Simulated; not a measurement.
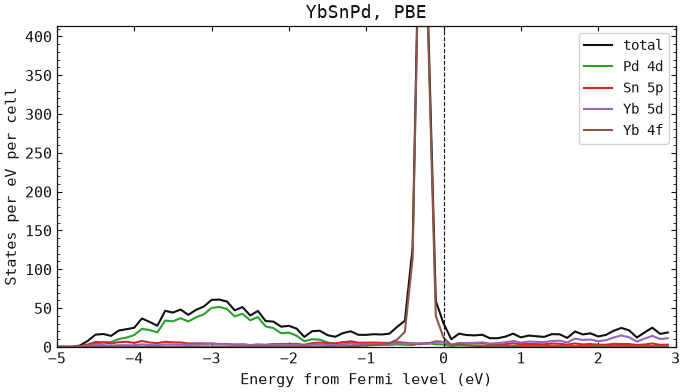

Density of states. Energies are counted from the Fermi level. The partial curves are projected on Löwdin-orthogonalised atomic shells.

The material is YbSnPd (amorphous cell), 27 atoms in the cell; a = 8.65 Å, b = 8.65 Å, c = 8.65 Å, α = 90.00°, β = 90.00°, γ = 90.00°.

Method: DFT PBE, scalar-relativistic, plane waves, PAW, no spin polarisation, 2×2×2 k mesh, 420 eV cutoff, Gaussian smearing of 0.05 eV.

Metal or insulator, and how many states lie at the Fermi level?

Answer. It is a metal. The density of states at the Fermi level isn't well fixed here: it changes fast, and within 0.3 eV it runs from 9.8 to 630 per eV and cell.

Where is the centre of the Pd 4d band?

Answer. Over the range shown, the centre of the Pd 4d weight lies 2.7 eV below the Fermi level, and the shell is essentially full.

The atoms aren't at rest in this cell (largest force 0.5 eV/Å), so the relaxed material can differ. Spin-orbit coupling is left out, which matters for Yb.

Timing: the PBE single point behind this (27 atoms in its input) took 85 s (wall time) on 8 threads of Arm Neoverse V1, with a peak memory of 7.9 GiB. The host was shared with other jobs. The program was a development build.
